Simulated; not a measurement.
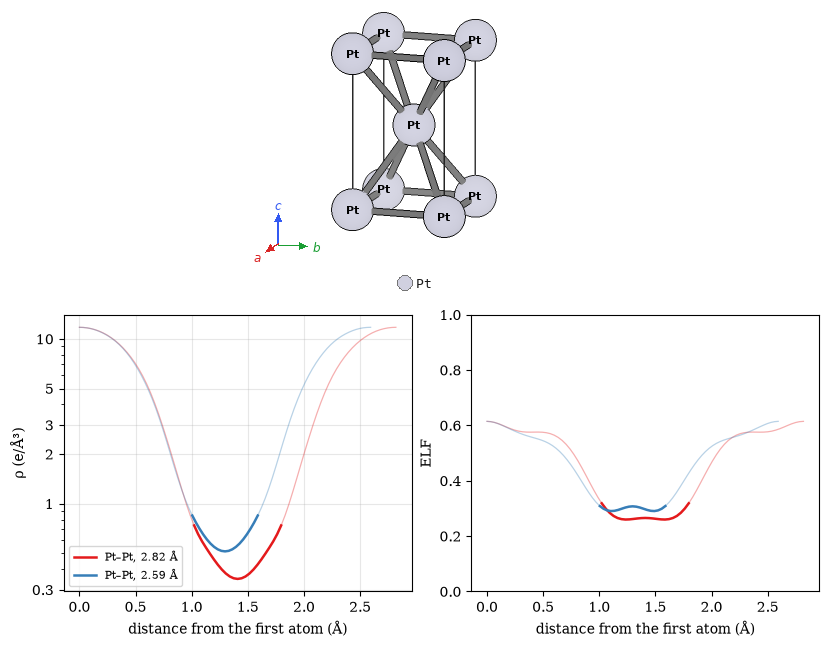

Figure 1: Pt. Valence charge density (pseudo) and electron localisation function along straight lines between neighbouring atoms. Thin, pale parts lie inside the atomic spheres. The structure is drawn too.

Space group I4/mmm; computed pressure about 30 GPa in this cell; PAW files of the earlier set (soft_1).

Level of theory: DFT PBE, scalar-relativistic, plane waves, PAW.

The density is the valence pseudo-density of a PAW calculation; it isn't the true density close to the nuclei.

The calculation's input:

```
crystal:
  lattice:
    - [0.0, 1.8337074122, 2.13993655]
    - [1.8337074122, 0.0, 2.13993655]
    - [1.8337074122, 1.8337074122, 0.0]
  atoms:
    - { symbol: Pt, position: [0.0, 0.0, 0.0] }
basis:
  ecutwfc: 420
kpoints:
  mp_grid: { grid: [22, 22, 22] }
hamiltonian:
  xc: pbe
  pseudopotentials: { kind: paw, paw: { folder: soft_1 } }
scf:
  occupations: { method: gaussian, width: 0.15 }
output:
  forces: true
  stress: true
  eigenvalues: true
  write_density: true
  write_potential: true
  elf: true
  volumetric_format: npy
```

Command:

```sh
dft run input.yaml --threads 1 --pin off --max-ram 2048MiB --backend cpu --events-out ev --progress --plain --runs-dir out
```

Below, planes, directions and counts refer to the conventional cell (a = 2.59 Å, b = 2.59 Å, c = 4.28 Å, α = 90.00°, β = 90.00°, γ = 90.00°).

Q: What can be read from the curves?

A: Pt–Pt (2.82 Å): ρ is about 0.35 e/Å³ halfway; the ELF is about 0.25 at the midpoint: no shared electron pair shows on this line.
Pt–Pt (2.59 Å): ρ is about 0.51 e/Å³ halfway; the ELF is about 0.30 at the midpoint; no localised pair shows between them.

The PBE single point behind this took 23 s on one thread of Arm Neoverse N1, with a peak memory of 0.39 GiB. The host was shared with other jobs. The program was a development build.
